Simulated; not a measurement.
# Which magnetic order has the lowest energy in BiFeO₃?

BiFeO₃ (space group R3̄m, No. 166), with a = 5.569 Å and c = 6.893 Å. Several collinear patterns were run to self-consistency, and a Heisenberg model was made from the exchange couplings of one of them. Level: PBEsol+U, with U = 4.5 eV on Fe d.

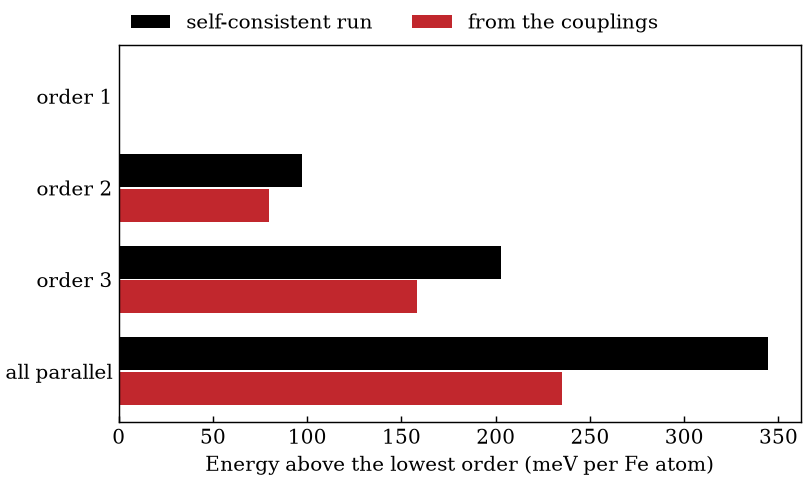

The table tells how many Fe neighbours at a given distance are antiparallel, for the strongest couplings that tell these orders apart (J in meV). Turning one neighbour from parallel to antiparallel adds 2J to the energy per atom.

| order | of 6 at 3.95 Å (J = −19.2) | of 12 at 8.81 Å (J = −0.08) | self-consistent (meV) | from couplings (meV) |
| --- | --- | --- | --- | --- |
| order 1 | 6 | 12 | 0.00 | 0.00 |
| order 2 | 4 | 8 | 97.5 | 79.8 |
| order 3 | 2 | 4 | 202.8 | 158.1 |
| all parallel | 0 | 0 | 344.5 | 234.9 |

Of the four collinear orders, order 1 is lowest, 97.5 meV under order 2. By the couplings that comes mainly from the neighbours at 3.95 Å, of which 6 point the other way in order 1 and 4 in order 2. The parallel order costs the most, 344.5 meV. Other patterns weren't tried. The couplings, taken from small rotations in the lowest state, give these energies only roughly: they are off by up to 109.6 meV. This is the order of the calculation; it isn't set against experiment here.

What the underlying runs cost (PBEsol+U, spin-polarised, FeBiO3, cutoff 420 eV), all on 8 threads of Arm Neoverse V2, shared host:

| run | atoms | k-mesh | wall time |
| --- | --- | --- | --- |
| SCF | 5 | 6×6×6 | 2.5 s |
| SCF | 10 | 3×6×6 | 2.1 s |
| SCF | 10 | 6×3×6 | 4.5 s |
| SCF | 10 | 6×6×3 | 4.1 s |
| SCF, exchange couplings and bands, from a saved state | 10 | 3×6×6 | 58 s |

Each time is that of one step. Some steps read the files of earlier runs, which need not all be listed here.
